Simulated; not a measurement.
# Geometry relaxation, with input and output: Al30SiN32 (part 1 of 6)

The run: geometry relaxation of Al30SiN32 (defect cell, 63 atoms in the cell). Method and program: DFT PBE, scalar-relativistic, plane waves, PAW, spin-polarised.

The structure derives from an entry of the Crystallography Open Database.

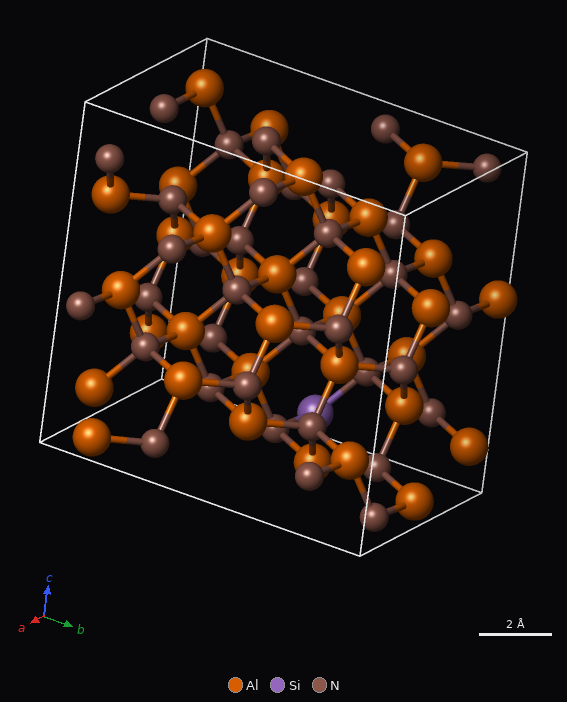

Figure 1. The structure as given in the input (ball-and-stick view of the cell of the calculation, seen slightly off an axis). An atom can appear more than once, as a periodic image.

Input file:
```yaml
crystal:
  lattice:
    - [6.2604911354, 5.4217443634, -5.0179604231]
    - [-6.2604911354, -5.4217443634, -5.0179604231]
    - [-6.2604911354, 5.4217443634, 5.0179604231]
  atoms:
    - { symbol: Al, position: [0.9170523435, 0.3753856769, 0.2916666667] }
    - { symbol: Al, position: [0.6670523435, 0.0003856769, 0.6666666667] }
    - { symbol: Al, position: [0.9170523435, 0.1253856769, 0.0416666667] }
    - { symbol: Al, position: [0.1670523435, 0.2503856769, 0.4166666667] }
    - { symbol: Al, position: [0.6670523435, 0.7503856769, 0.4166666667] }
    - { symbol: Al, position: [0.4170523435, 0.3753856769, 0.7916666667] }
    - { symbol: Al, position: [0.9170523435, 0.8753856769, 0.7916666667] }
    - { symbol: Al, position: [0.1670523435, 0.0003856769, 0.1666666667] }
    - { symbol: Al, position: [0.6670523435, 0.5003856769, 0.1666666667] }
    - { symbol: Al, position: [0.4170523435, 0.1253856769, 0.5416666667] }
    - { symbol: Al, position: [0.9170523435, 0.6253856769, 0.5416666667] }
    - { symbol: Al, position: [0.1670523435, 0.7503856769, 0.9166666667] }
    - { symbol: Al, position: [0.4170523435, 0.8753856769, 0.2916666667] }
    - { symbol: Al, position: [0.1670523435, 0.5003856769, 0.6666666667] }
    - { symbol: Al, position: [0.4170523435, 0.6253856769, 0.0416666667] }
    - { symbol: Al, position: [0.8337190102, 0.3753856769, 0.7083333333] }
    - { symbol: Si, position: [0.0837190102, 0.5003856769, 0.0833333333] }
    - { symbol: Al, position: [0.8337190102, 0.1253856769, 0.4583333333] }
    - { symbol: Al, position: [0.0837190102, 0.2503856769, 0.8333333333] }
    - { symbol: Al, position: [0.3337190102, 0.3753856769, 0.2083333333] }
    - { symbol: Al, position: [0.8337190102, 0.8753856769, 0.2083333333] }
    - { symbol: Al, position: [0.5837190102, 0.5003856769, 0.5833333333] }
    - { symbol: Al, position: [0.0837190102, 0.0003856769, 0.5833333333] }
    - { symbol: Al, position: [0.3337190102, 0.1253856769, 0.9583333333] }
    - { symbol: Al, position: [0.8337190102, 0.6253856769, 0.9583333333] }
    - { symbol: Al, position: [0.5837190102, 0.2503856769, 0.3333333333] }
    - { symbol: Al, position: [0.0837190102, 0.7503856769, 0.3333333333] }
    - { symbol: Al, position: [0.3337190102, 0.8753856769, 0.7083333333] }
    - { symbol: Al, position: [0.5837190102, 0.0003856769, 0.0833333333] }
    - { symbol: Al, position: [0.3337190102, 0.6253856769, 0.4583333333] }
    - { symbol: Al, position: [0.5837190102, 0.7503856769, 0.8333333333] }
    - { symbol: "N", position: [0.9762809898, 0.5596143231, 0.9166666667] }
    - { symbol: "N", position: [0.2262809898, 0.6846143231, 0.2916666667] }
    - { symbol: "N", position: [0.9762809898, 0.3096143231, 0.6666666667] }
    - { symbol: "N", position: [0.2262809898, 0.4346143231, 0.0416666667] }
    - { symbol: "N", position: [0.4762809898, 0.5596143231, 0.4166666667] }
    - { symbol: "N", position: [0.9762809898, 0.0596143231, 0.4166666667] }
    - { symbol: "N", position: [0.7262809898, 0.6846143231, 0.7916666667] }
    - { symbol: "N", position: [0.2262809898, 0.1846143231, 0.7916666667] }
    - { symbol: "N", position: [0.4762809898, 0.3096143231, 0.1666666667] }
    - { symbol: "N", position: [0.9762809898, 0.8096143231, 0.1666666667] }
    - { symbol: "N", position: [0.7262809898, 0.4346143231, 0.5416666667] }
    - { symbol: "N", position: [0.2262809898, 0.9346143231, 0.5416666667] }
    - { symbol: "N", position: [0.4793142579, 0.0621933701, 0.9041843138], spin: 0.5 }
    - { symbol: "N", position: [0.7262809898, 0.1846143231, 0.2916666667] }
    - { symbol: "N", position: [0.4762809898, 0.8096143231, 0.6666666667] }
    - { symbol: "N", position: [0.7262809898, 0.9346143231, 0.0416666667] }
    - { symbol: "N", position: [0.6454257761, 0.1799488645, 0.7067273132], spin: 0.5 }
    - { symbol: "N", position: [0.8905858734, 0.3066243948, 0.0795733215], spin: 0.5 }
    - { symbol: "N", position: [0.6429476565, 0.9346143231, 0.4583333333] }
    - { symbol: "N", position: [0.8929476565, 0.0596143231, 0.8333333333] }
    - { symbol: "N", position: [0.1429476565, 0.1846143231, 0.2083333333] }
    - { symbol: "N", position: [0.6429476565, 0.6846143231, 0.2083333333] }
    - { symbol: "N", position: [0.3929476565, 0.3096143231, 0.5833333333] }
    - { symbol: "N", position: [0.8929476565, 0.8096143231, 0.5833333333] }
    - { symbol: "N", position: [0.1429476565, 0.9346143231, 0.9583333333] }
    - { symbol: "N", position: [0.6433519343, 0.435310665, 0.9643650997], spin: 0.5 }
    - { symbol: "N", position: [0.3929476565, 0.0596143231, 0.3333333333] }
    - { symbol: "N", position: [0.8929476565, 0.5596143231, 0.3333333333] }
    - { symbol: "N", position: [0.1429476565, 0.6846143231, 0.7083333333] }
    - { symbol: "N", position: [0.3929476565, 0.8096143231, 0.0833333333] }
    - { symbol: "N", position: [0.1429476565, 0.4346143231, 0.4583333333] }
    - { symbol: "N", position: [0.3929476565, 0.5596143231, 0.8333333333] }
  host:
    lattice:
      - [3.1302455677, 0.0, 0.0]
      - [-1.5651227838, 2.7108721817, 0.0]
      - [0.0, 0.0, 5.0179604231]
    atoms:
      - { symbol: Al, position: [0.3333333333, 0.6666666667, -0.0007713538] }
      - { symbol: Al, position: [0.6666666667, 0.3333333333, 0.4992286462] }
      - { symbol: "N", position: [0.3333333333, 0.6666666667, 0.3807713538] }
      - { symbol: "N", position: [0.6666666667, 0.3333333333, 0.8807713538] }
basis:
  ecutwfc: 420
  xc_grid: 2
kpoints:
  mp_grid: { grid: [2, 2, 2], shift: [0.5, 0.5, 0.5] }
hamiltonian:
  xc: pbe
scf:
  occupations: { method: gaussian, width: 0.01 }
output:
  forces: true
  stress: false
  eigenvalues: true
  populations: true
  charged_corrections:
    defect_position: [0.66705234, 0.25038568, 0.91666667]
    epsilon: [[8.2948, 0.0, 0.0], [0.0, 8.2948, 0.0], [0.0, 0.0, 9.8375]]
  write_density: true
  write_potential: true
  elf: true
  volumetric_format: npy
magnetization:
  spin_polarized: true
relax:
  adjacent_minimum: "off"
  f_tol: 0.025
  max_steps: 60
```

Hardware: 8 threads of Intel Xeon @ 2.50GHz (Skylake/Cascade Lake), 189 GiB of memory available, shared host.

Launch command:
```bash
dft run input.yaml --threads 8 --pin off --max-ram 22528MiB --backend cpu --events-out ev --progress --plain --runs-dir out
```

What the program printed:
```
Engine: dft, x86_64-unknown-linux-gnu
Pseudopotentials: kind: paw
Pseudopotential: Al, paw, valence charge 3, recommended cutoff 420 eV (normal), Al.paw
Pseudopotential: Si, paw, valence charge 4, recommended cutoff 420 eV (normal), Si.paw
Pseudopotential: N, paw, valence charge 5, recommended cutoff 420 eV (normal), N.paw
Functional definition: PBE
  parameter kappa = 0.804
  parameter beta = 0.06672455060314922
  exchange = pbe_x(kappa = kappa, mu = beta*pi^2/3)
  correlation = pbe_c(beta = beta)
Crystal: 63 atoms, lattice volume = 681.294 Å³
Basis set: ecut = 420 eV, 13335 PW (Γ), exchange–correlation on 144×144×144 points (8 copies of the dense FFT grid, shifted against one another)
Bands: 191, of which v1, the nominal top of the filled ones, is band 127 counted from 1 (126 counted from 0)
Symmetry: 1 space group operations
Space group: P1 (ITA 1), of the structure as read, at distance tolerance 8.8e-5 Å
Magnetic group: BNS 1.1 (UNI 1), of the structure as read, at distance tolerance 8.8e-5 Å
k-points: 4 of 8 (time reversal used)
Non-local potential: Al, projectors of the file, l = 0: 2, l = 1: 2, l = 2: 1
Non-local potential: Si, projectors of the file, l = 0: 2, l = 1: 2, l = 2: 2
Non-local potential: N, projectors of the file, l = 0: 2, l = 1: 2, l = 2: 1
PAW form: soft (Blöchl's): semilocal exchange-correlation on the pseudo side does not see the compensation charge
PAW one-centre angular grid: Al, 110 points (default); XC on 64 Gauss nodes
PAW one-centre angular grid: Si, 110 points (default); XC on 64 Gauss nodes
PAW one-centre angular grid: N, 110 points (default); XC on 64 Gauss nodes
Initial density: superposition of atomic densities (chi_scale 0.1, normalization cell, long waves kept (reshape's long-wave potential 0.15 eV rms))
Starting moments: Σ|m| = 2 μB on 4 of 63 sites
Initial wavefunctions: pseudopotential atomic-orbital guess
Functional: x = pbe(κ = 0.804, μ = 0.2195149727645171), c = pbe(β = 0.06672455060314922)
SCF iter   1: F=—  HF=-29169.479477 eV  |F-HF|=—  |Δ(HF+E_count)|=         —  Δρ=6.83e-2 (↑6.64e-2 ↓6.83e-2)  dr2=1.52e2  dr2_m=4.86e-1  M=2.000 μB ∫|m|=2.153 μB  β_m=0.30  ethr=3.10e-3  ⟨swp⟩=6.0  Hψ=5963  notcnv=0  defer=328
preconditioner: auto → Resta (q_TF=auto, 2.315 Å⁻¹)  ε∞=3.7  [insulator: Δε(μ)=0.147 eV  Ē_g=13.900 eV  σ=0.010 eV  W_gap=1.00  n_scr=148 (ndim 8)  ℏωp=22.7 eV  f_vac=0.000  D(μ)=0.00/eV (n_scr^D=0)  ε∞_Penn≈3.7]
spin=Collinear: Resta preconditioning applied to the charge; magnetization (m = ρ↑ − ρ↓) channel mixes plain (no charge-response kernel on spin).
SCF iter   2: F=—  HF=-29136.073033 eV  |F-HF|=—  |Δ(HF+E_count)|=    3.34e1  Δρ=3.63e-2 (↑3.16e-2 ↓3.63e-2)  dr2=3.69e1  dr2_m=4.90e-1  M=2.000 μB ∫|m|=2.211 μB  β_m=0.30  ethr=3.10e-3  ⟨swp⟩=2.8  Hψ=2841  notcnv=0  defer=466
SCF iter   3: F=—  HF=-29128.088852 eV  |F-HF|=—  |Δ(HF+E_count)|=    7.98e0  Δρ=2.44e-2 (↑1.78e-2 ↓2.44e-2)  dr2=1.06e1  dr2_m=2.94e-1  M=2.000 μB ∫|m|=2.162 μB  β_m=0.30  ethr=3.10e-3  ⟨swp⟩=2.9  Hψ=2783  notcnv=0  defer=471
SCF iter   4: F=—  HF=-29127.116173 eV  |F-HF|=—  |Δ(HF+E_count)|=   9.73e-1  Δρ=1.66e-2 (↑1.35e-2 ↓1.66e-2)  dr2=2.99e0  dr2_m=2.39e-1  M=2.000 μB ∫|m|=2.195 μB  β_m=0.30  ethr=3.10e-3  ⟨swp⟩=2.4  Hψ=1182  notcnv=0  defer=471
SCF iter   5: F=—  HF=-29127.113966 eV  |F-HF|=—  |Δ(HF+E_count)|=   2.21e-3  Δρ=1.44e-2 (↑5.24e-3 ↓1.44e-2)  dr2=3.39e0  dr2_m=2.30e-1  M=2.000 μB ∫|m|=2.178 μB  β_m=0.30  ethr=1.18e-3  ⟨swp⟩=2.2  Hψ=1831  notcnv=0  defer=464
SCF iter   6: F=—  HF=-29126.970884 eV  |F-HF|=—  |Δ(HF+E_count)|=   1.43e-1  Δρ=7.02e-3 (↑4.00e-3 ↓7.02e-3)  dr2=7.29e-1  dr2_m=9.61e-2  M=2.000 μB ∫|m|=2.150 μB  β_m=0.30  ethr=1.18e-3  ⟨swp⟩=2.0  Hψ=1088  notcnv=0  defer=464
SCF iter   7: F=—  HF=-29126.986931 eV  |F-HF|=—  |Δ(HF+E_count)|=   1.60e-2  Δρ=5.50e-3 (↑3.12e-3 ↓5.50e-3)  dr2=4.11e-1  dr2_m=5.99e-2  M=2.000 μB ∫|m|=2.140 μB  β_m=0.30  ethr=2.87e-4  ⟨swp⟩=2.1  Hψ=1497  notcnv=0  defer=465
SCF iter   8: F=—  HF=-29126.997077 eV  |F-HF|=—  |Δ(HF+E_count)|=   1.01e-2  Δρ=5.73e-3 (↑2.30e-3 ↓5.73e-3)  dr2=2.05e-1  dr2_m=9.11e-2  M=2.000 μB ∫|m|=2.171 μB  β_m=0.30  ethr=1.62e-4  ⟨swp⟩=2.0  Hψ=1085  notcnv=0  defer=465
SCF iter   9: F=—  HF=-29127.034476 eV  |F-HF|=—  |Δ(HF+E_count)|=   3.74e-2  Δρ=5.59e-3 (↑1.56e-3 ↓5.59e-3)  dr2=2.85e-1  dr2_m=6.79e-2  M=2.000 μB ∫|m|=2.180 μB  β_m=0.30  ethr=8.05e-5  ⟨swp⟩=2.0  Hψ=1365  notcnv=0  defer=465
SCF iter  10: F=—  HF=-29127.031868 eV  |F-HF|=—  |Δ(HF+E_count)|=   2.61e-3  Δρ=3.92e-3 (↑1.26e-3 ↓3.92e-3)  dr2=1.32e-1  dr2_m=3.62e-2  M=2.000 μB ∫|m|=2.172 μB  β_m=0.30  ethr=8.05e-5  ⟨swp⟩=2.5  Hψ=1505  notcnv=0  defer=465
SCF iter  11: F=—  HF=-29127.051466 eV  |F-HF|=—  |Δ(HF+E_count)|=   1.96e-2  Δρ=6.14e-3 (↑1.30e-3 ↓6.14e-3)  dr2=5.33e-1  dr2_m=4.94e-2  M=2.000 μB ∫|m|=2.150 μB  β_m=0.30  ethr=5.21e-5  ⟨swp⟩=2.9  Hψ=1610  notcnv=0  defer=464
SCF iter  12: F=—  HF=-29127.035865 eV  |F-HF|=—  |Δ(HF+E_count)|=   1.56e-2  Δρ=2.86e-3 (↑1.10e-3 ↓2.86e-3)  dr2=1.38e-1  dr2_m=1.06e-2  M=2.000 μB ∫|m|=2.146 μB  β_m=0.30  ethr=5.21e-5  ⟨swp⟩=2.5  Hψ=1511  notcnv=0  defer=464
SCF iter  13: F=—  HF=-29127.033717 eV  |F-HF|=—  |Δ(HF+E_count)|=   2.15e-3  Δρ=1.88e-3 (↑1.07e-3 ↓1.88e-3)  dr2=7.55e-2  dr2_m=4.47e-3  M=2.000 μB ∫|m|=2.147 μB  β_m=0.30  ethr=5.21e-5  ⟨swp⟩=1.5  Hψ=1158  notcnv=0  defer=464
Mixer restart at iter 13: flushing history
spin-set hold released at iteration 13 (site moments contracting): the magnetisation degrees of freedom join the quasi-Newton model from the next iteration; the mixer history was flushed
SCF iter  14: F=—  HF=-29127.049866 eV  |F-HF|=—  |Δ(HF+E_count)|=   1.61e-2  Δρ=5.11e-3 (↑7.05e-4 ↓5.11e-3)  dr2=2.65e-1  dr2_m=4.65e-2  M=2.000 μB ∫|m|=2.174 μB  β_m=0.14  ethr=2.97e-5  ⟨swp⟩=2.8  Hψ=1913  notcnv=0  defer=464  recentre
SCF iter  15: F=—  HF=-29127.032371 eV  |F-HF|=—  |Δ(HF+E_count)|=   1.75e-2  Δρ=1.98e-3 (↑8.56e-4 ↓1.98e-3)  dr2=1.68e-2  dr2_m=1.23e-2  M=2.000 μB ∫|m|=2.153 μB  β_m=0.16  ethr=2.97e-5  ⟨swp⟩=2.0  Hψ=1562  notcnv=0  defer=464
SCF iter  16: F=—  HF=-29127.033376 eV  |F-HF|=—  |Δ(HF+E_count)|=   1.00e-3  Δρ=1.55e-3 (↑8.10e-4 ↓1.55e-3)  dr2=7.86e-3  dr2_m=8.55e-3  M=2.000 μB ∫|m|=2.152 μB  β_m=0.18  ethr=6.62e-6  ⟨swp⟩=1.5  Hψ=1068  notcnv=0  defer=464
SCF iter  17: F=—  HF=-29127.035241 eV  |F-HF|=—  |Δ(HF+E_count)|=   1.87e-3  Δρ=2.00e-3 (↑6.67e-4 ↓2.00e-3)  dr2=2.69e-2  dr2_m=1.04e-2  M=2.000 μB ∫|m|=2.155 μB  β_m=0.06  ethr=3.09e-6  ⟨swp⟩=2.0  Hψ=1619  notcnv=0  defer=464
SCF iter  18: F=—  HF=-29127.035661 eV  |F-HF|=—  |Δ(HF+E_count)|=   4.19e-4  Δρ=1.53e-3 (↑6.20e-4 ↓1.53e-3)  dr2=1.33e-2  dr2_m=6.70e-3  M=2.000 μB ∫|m|=2.153 μB  β_m=0.07  ethr=3.09e-6  ⟨swp⟩=1.5  Hψ=1136  notcnv=0  defer=464
SCF iter  19: F=—  HF=-29127.037337 eV  |F-HF|=—  |Δ(HF+E_count)|=   1.68e-3  Δρ=1.11e-3 (↑5.31e-4 ↓1.11e-3)  dr2=2.69e-2  dr2_m=1.06e-3  M=2.000 μB ∫|m|=2.150 μB  β_m=0.25  ethr=3.09e-6  ⟨swp⟩=2.5  Hψ=1500  notcnv=0  defer=464
SCF iter  20: F=—  HF=-29127.039216 eV  |F-HF|=—  |Δ(HF+E_count)|=   1.88e-3  Δρ=1.83e-3 (↑2.67e-4 ↓1.83e-3)  dr2=4.89e-2  dr2_m=4.12e-3  M=2.000 μB ∫|m|=2.152 μB  β_m=0.62  ethr=3.09e-6  ⟨swp⟩=2.5  Hψ=2021  notcnv=0  defer=464
SCF iter  21: F=—  HF=-29127.038728 eV  |F-HF|=—  |Δ(HF+E_count)|=   4.89e-4  Δρ=5.52e-4 (↑6.47e-5 ↓5.52e-4)  dr2=3.08e-3  dr2_m=5.65e-4  M=2.000 μB ∫|m|=2.154 μB  β_m=0.81  ethr=3.09e-6  ⟨swp⟩=2.0  Hψ=1398  notcnv=0  defer=464
SCF iter  22: F=—  HF=-29127.038731 eV  |F-HF|=—  |Δ(HF+E_count)|=   3.04e-6  Δρ=1.82e-4 (↑3.94e-5 ↓1.82e-4)  dr2=4.79e-4  dr2_m=4.14e-5  M=2.000 μB ∫|m|=2.154 μB  β_m=0.77  ethr=1.21e-6  ⟨swp⟩=1.5  Hψ=1452  notcnv=0  defer=464
SCF iter  23: F=—  HF=-29127.038721 eV  |F-HF|=—  |Δ(HF+E_count)|=   1.00e-5  Δρ=1.40e-4 (↑1.96e-5 ↓1.40e-4)  dr2=2.65e-4  dr2_m=2.63e-5  M=2.000 μB ∫|m|=2.154 μB  β_m=0.67  ethr=1.89e-7  ⟨swp⟩=2.0  Hψ=1074  notcnv=0  defer=464
SCF iter  24: F=—  HF=-29127.038715 eV  |F-HF|=—  |Δ(HF+E_count)|=   5.30e-6  Δρ=4.77e-5 (↑6.99e-6 ↓4.77e-5)  dr2=2.92e-5  dr2_m=3.16e-6  M=2.000 μB ∫|m|=2.154 μB  β_m=0.52  ethr=1.04e-7  ⟨swp⟩=1.8  Hψ=1072  notcnv=0  defer=464
SCF iter  25: F=—  HF=-29127.038714 eV  |F-HF|=—  |Δ(HF+E_count)|=   8.66e-7  Δρ=2.99e-5 (↑3.59e-6 ↓2.99e-5)  dr2=1.21e-5  dr2_m=1.16e-6  M=2.000 μB ∫|m|=2.154 μB  β_m=0.39  ethr=6.15e-9  ⟨swp⟩=24.4  Hψ=15073  notcnv=0
SCF iter  26: F=-29127.038714 eV  HF=-29127.038714 eV  |F-HF|=1.73e-7  |Δ(HF+E_count)|=   3.48e-7  Δρ=5.06e-6 (↑1.50e-6 ↓5.06e-6)  dr2=2.71e-7  dr2_m=4.87e-8  M=2.000 μB ∫|m|=2.154 μB  ethr=4.75e-9  ⟨swp⟩=7.5  Hψ=7430  notcnv=0
SCF 1 converged in 26 iterations: F = -29127.038714 eV  dr2 = 2.71e-7
  greatest PAW one-centre occupation: 0.811 electrons in one spin orbital (limit 2), on the N atom at site 43 (counted from 0), in its partial waves of l = 0
relax step   1: F+E_penalty+E_count = -29127.03871384 eV  Δ(F+E_penalty+E_count) = +0.000e0 eV  max|allowed force component| = 3.306e0 eV/Å  Δτ_max = 0.0000 Å  (26 SCF iters, dr2 threshold 1.56e-5 eV, accepted)
Initial density: handed on by an earlier stage of this run
Starting moments: Σ|m| = 2 μB on 4 of 63 sites; this step starts from the density that it was given
Initial wavefunctions: those handed on with the density
iter 1 solved again at ethr=2.83e-4 eV; its pass at ethr=3.10e-3 eV (dr2=7.19e-1 eV) is discarded
```
